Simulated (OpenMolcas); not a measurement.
# Multiconfigurational calculation, with input and output: Pa⁴⁺

- system: Pa⁴⁺, among 8 point charges of −0.5 e at 3.25 Å, hexagonal bipyramid (D6h), axial distortion 0.87, whose field is part of the energies.
- method: state-averaged CASSCF, active space 1 electron in the shell 5f, basis ANO-RCC-VDZP, DKH2 scalar Hamiltonian, spin-orbit coupling by RASSI with atomic mean-field integrals (OpenMolcas)

## Input
```
&GATEWAY
Coord
1

Pa 0.0 0.0 0.0
Basis=ANO-RCC-VDZP
Group=XYZ
NoMove
AngMom=0.0 0.0 0.0
AMFI
XField
4 Angstrom 0
3.250000 0.000000 0.000000 -0.500000
1.625000 2.814583 0.000000 -0.500000
1.625000 -2.814583 0.000000 -0.500000
0.000000 0.000000 2.827500 -0.500000
&SEWARD
&RASSCF
FileOrb=start.orb
Symmetry=2
Spin=2
nActEl=1 0 0
Inactive=21 22
Ras2=0 7
CIRoot=7 7 1
SDav=7
CIMx=300
Iter=120 100
PrWF=0.3
OrbListing=Nothing
MaxOrb=0
>>> COPY $Project.JobIph JOB001
&RASSI
NrOfJobIphs=1 7
1 2 3 4 5 6 7
IphNames
JOB001
EJob
SpinOrbit
DIPRint=1.0
SOCoupling=1000.0
Subsets=2
Property=9
'ANGMOM' 1 'ANGMOM' 2 'ANGMOM' 3 'MLTPL  1' 1 'MLTPL  1' 2 'MLTPL  1' 3
'AMFI' 1 'AMFI' 2 'AMFI' 3
SOProperty=3
'ANGMOM' 1 'ANGMOM' 2 'ANGMOM' 3
```

The file start.orb holds starting orbitals from an earlier step. A driver script formed the levels outside the program, from RASSI's spin-orbit matrix and the active-space energies, averaged over the components of each term or state.

Hardware: 1 thread of Arm Neoverse V2, 24 GiB of memory available, shared host.

Run as:
```bash
OMP_NUM_THREADS=1 MOLCAS_MEM=2252 MOLCAS_PROJECT=a pymolcas a.inp > a.log  # once for each step of the input, in one work folder
```

## The program's output (extracts)
```
--- SEWARD ---
Basis set label: PA.ANO-RCC...8S7P5D3F1G.

      Electronic valence basis set:
      ------------------
      Associated Effective Charge  91.000000 au
      Associated Actual Charge     91.000000 au
      Nuclear Model: Point charge

      Shell  nPrim  nBasis  Cartesian Spherical Contaminant
         s      27       8        X
         p      24       7        X
         d      18       5                 X
         f      14       3                 X
         g       6       1                 X
                  Relativistic Douglas-Kroll-Hess integrals:
                    - DKH order of Hamiltonian: 2
                    - DKH order of Properties : 0
                  Atomic mean-field integrals
--- RASSCF ---
Wave function specifications:
      -----------------------------

      Number of closed shell electrons          86
      Number of electrons in active shells       1
      Max number of holes in RAS1 space          0
      Max nr of electrons in RAS3 space          0
      Number of inactive orbitals               43
      Number of active orbitals                  7
      Number of secondary orbitals              34
      Spin quantum number                      0.5
      State symmetry                             2
Orbital specifications:
      -----------------------

      Symmetry species                           1   2
                                                ag  au
      Frozen orbitals                            0   0
      Inactive orbitals                         21  22
      Active orbitals                            0   7
      RAS1 orbitals                              0   0
      RAS2 orbitals                              0   7
      RAS3 orbitals                              0   0
      Secondary orbitals                        21  13
      Deleted orbitals                           0   0
      Number of basis functions                 42  42
      Number of CSFs                             7
      Number of root(s) required                 7
      Iter CI   SX   CI       RASSCF       Energy    max ROT     max BLB   max BLB  Level Ln srch  Step   QN
          iter iter root      energy       change     param      element    value   shift minimum  type update
 Nr of preliminary CI iterations:   1
      Total energies have been shifted. Add               -27000.00 au
        1   1    6    0  -178.03693275    0.00E+00  -1.66E-01*  20  30 2  2.13E-01*  0.10   0.00    SX    NO
        2   1    5    0  -178.12347485   -8.65E-02*  3.95E-02   17  30 1  6.23E-02*  0.24   0.00    SX    NO
        3   1    5    0  -178.12817917   -4.70E-03*  8.80E-03   22  32 2  1.10E-02*  0.21   0.00    SX    NO
        4   1    5    0  -178.12847802   -2.99E-04*  2.95E-03   19  32 1  3.88E-03*  0.22   0.00    SX    NO
        5   1    4    0  -178.12849910   -2.11E-05*  4.73E-04   18  31 1 -7.83E-04*  0.22   0.82    QN   YES
        6   1    3    0  -178.12850066   -1.56E-06*  4.57E-05   22  32 2  1.44E-04*  0.22   1.07    QN   YES
        7   1    3    0  -178.12850069   -2.73E-08*  1.07E-05   22  26 2  2.45E-05   0.22   1.15    QN   YES
        8   1    3    0  -178.12850069   -1.07E-09  -4.57E-06   22  26 2  9.15E-06   0.22   1.17    QN   YES
      Convergence after  8 iterations
        9   1    3    0  -178.12850069   -1.09E-10  -4.57E-06   22  26 2  2.61E-06   0.22   1.17    QN   YES
      Natural orbitals and occupation numbers for root  1
      sym 2:  -0.000000   1.000000  -0.000000  -0.000000   0.000000   0.000000   0.000000
      Natural orbitals and occupation numbers for root  2
      sym 2:   0.000000   0.000000   0.000000  -0.000000  -0.000000   1.000000  -0.000000
      Natural orbitals and occupation numbers for root  3
      sym 2:   0.000000   1.000000  -0.000000  -0.000000  -0.000000   0.000000   0.000000
::    RASSCF root number  1 Total energy: -27178.12917338
::    RASSCF root number  2 Total energy: -27178.12917338
::    RASSCF root number  3 Total energy: -27178.12843331
::    RASSCF root number  4 Total energy: -27178.12843331
::    RASSCF root number  5 Total energy: -27178.12833514
::    RASSCF root number  6 Total energy: -27178.12814882
::    RASSCF root number  7 Total energy: -27178.12780751
--- RASSI ---
SPIN-FREE ENERGIES:
  (Shifted by EMIN (a.u.) =     -27178.1291733847)

 SF State       Relative EMIN(au)   Rel lowest level(eV)    D:o, cm**(-1)      L_eff

     1             0.0000000000        0.0000000000              0.0000         3.0
     2             0.0000000000        0.0000000000              0.0000         3.0
     3             0.0007400752        0.0201384715            162.4277         3.0
     4             0.0007400752        0.0201384715            162.4277         3.0
     5             0.0008382436        0.0228097691            183.9732         3.0
     6             0.0010245696        0.0278799579            224.8670         3.0
     7             0.0013658750        0.0371673526            299.7749         3.0
     Dipole printing threshold changed to   1.00000000E+00
Eigenvalues of complex Hamiltonian:
   -----------------------------------
  (Shifted by EMIN (a.u.) =     -27178.1291733847)

 SO State       Relative EMIN(au)   Rel lowest level(eV)    D:o, cm**(-1)     J-value

     1            -0.0164372915        0.0000000000              0.0000         2.1
     2            -0.0164372915        0.0000000000              0.0000         2.1
     3            -0.0158804646        0.0151520328            122.2094         1.2
     4            -0.0158804646        0.0151520328            122.2094         1.2
     5            -0.0156770246        0.0206879165            166.8593         2.5
     6            -0.0156770246        0.0206879165            166.8593         2.5
     7             0.0126167790        0.7906015361           6376.6314         2.6
     8             0.0126167790        0.7906015361           6376.6314         2.6
     9             0.0130269009        0.8017615203           6466.6428         3.2
    10             0.0130269009        0.8017615203           6466.6428         3.2
    11             0.0134444826        0.8131244973           6558.2914         1.4
    12             0.0134444826        0.8131244973           6558.2914         1.4
    13             0.0136154566        0.8177769374           6595.8158         3.5
    14             0.0136154566        0.8177769374           6595.8158         3.5
Weights of the five most important spin-orbit-free states for each spin-orbit state.

 SO State  Total energy (au)           Spin-free states, spin, and weights
 -------------------------------------------------------------------------------------------------------
    1        -0.016437       1 0.5  0.3622    2 0.5  0.3622    3 0.5  0.1378    4 0.5  0.1378    6 0.5  0.0000
    2        -0.016437       1 0.5  0.3622    2 0.5  0.3622    3 0.5  0.1378    4 0.5  0.1378    6 0.5  0.0000
    3        -0.015880       5 0.5  0.4272    6 0.5  0.4219    2 0.5  0.0755    1 0.5  0.0755    4 0.5  0.0000
    4        -0.015880       5 0.5  0.4272    6 0.5  0.4219    2 0.5  0.0755    1 0.5  0.0755    4 0.5  0.0000
    5        -0.015677       7 0.5  0.4182    4 0.5  0.2909    3 0.5  0.2909    6 0.5  0.0000    5 0.5  0.0000
    6        -0.015677       7 0.5  0.4182    4 0.5  0.2909    3 0.5  0.2909    6 0.5  0.0000    5 0.5  0.0000
    7         0.012617       1 0.5  0.4237    2 0.5  0.4237    5 0.5  0.0944    6 0.5  0.0583    4 0.5  0.0000
    8         0.012617       1 0.5  0.4237    2 0.5  0.4237    5 0.5  0.0944    6 0.5  0.0583    4 0.5  0.0000
    9         0.013027       3 0.5  0.3622    4 0.5  0.3622    2 0.5  0.1378    1 0.5  0.1378    6 0.5  0.0000
   10         0.013027       3 0.5  0.3622    4 0.5  0.3622    2 0.5  0.1378    1 0.5  0.1378    6 0.5  0.0000
   11         0.013444       6 0.5  0.5199    5 0.5  0.4784    2 0.5  0.0009    1 0.5  0.0009    4 0.5  0.0000
   12         0.013444       6 0.5  0.5199    5 0.5  0.4784    2 0.5  0.0009    1 0.5  0.0009    4 0.5  0.0000
```

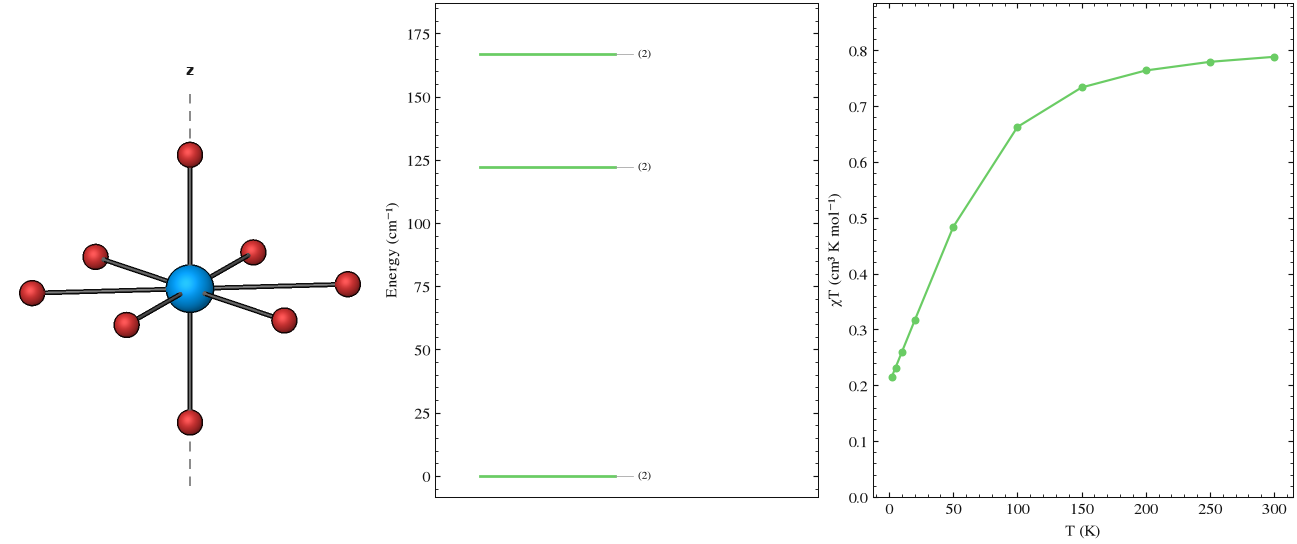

Pa⁴⁺ (5f) among 8 point charges of −0.5 e at 3.25 Å, arranged as: hexagonal bipyramid (D6h), axial distortion 0.87, with its levels and susceptibility. Labels give the representation in O, Td, D4 or D3 as the site allows (double group for half-integer spin) where it could be assigned and, in brackets, the degeneracy; spin-free states, where drawn, share the zero of the spin-orbit levels. Powder susceptibility by Van Vleck's formula. The ground level is a Kramers doublet, 100 % from states of spin multiplicity 2, effective J = 2.50, with |mJ| = 3/2 the largest share (100 %). Its principal g values are 0.00, 0.00 and 2.55, easy-axis. The next level lies at 122 cm⁻¹. The lowest J multiplet spreads over 167 cm⁻¹. χT is 0.215 cm³ K mol⁻¹ at 2 K and 0.788 at 300 K, an effective moment of 2.51 μB.

## Key numbers

- outcome: converged
- energy of the lowest spin-free term: −27178.12917 hartree
- energy of the lowest spin-orbit level: −27178.14561 hartree
- largest spread among components of a term: 0.0 cm⁻¹
- wall time: 2.1 s

## Remarks

To bear in mind: point charges have no covalency.
